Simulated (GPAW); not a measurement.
# The band structure of BiClO

BiClO in the tetragonal space group P4/nmm, with a = 3.886 Å and c = 7.349 Å. The plot shows bands taken from an LDA calculation by GPAW (a plane-wave cutoff of 600 eV). Dots are the computed points. Zero is the top of the valence band.

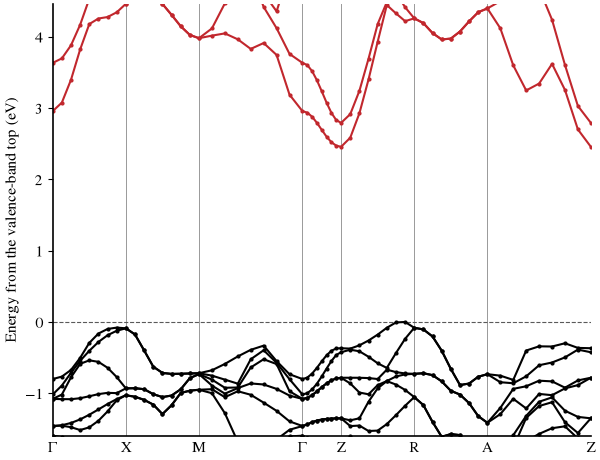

On the lines shown, the highest filled state is between R and Z (about 13 % of the way from R), the lowest empty one at Z. The gap between them is 2.46 eV and indirect; the smallest vertical gap is 2.83 eV, at Z. LDA as a rule gives too small a gap, so the measured one is probably larger. No spin–orbit coupling is included, which for Bi changes the bands noticeably.

Wall times in the study that this comes from, which may hold more runs than are used here (GPAW, LDA, BiClO, 6 atoms, cutoff 600 eV), all on 8 MPI ranks of Intel Xeon Platinum 8488C (Sapphire Rapids), shared host:

| run | k-mesh | wall time |
| --- | --- | --- |
| SCF | 6×6×4 | 14 s |
| bands | – | 21 s |

Each time is that of one step. Some steps read the files of earlier runs, which need not all be listed here.
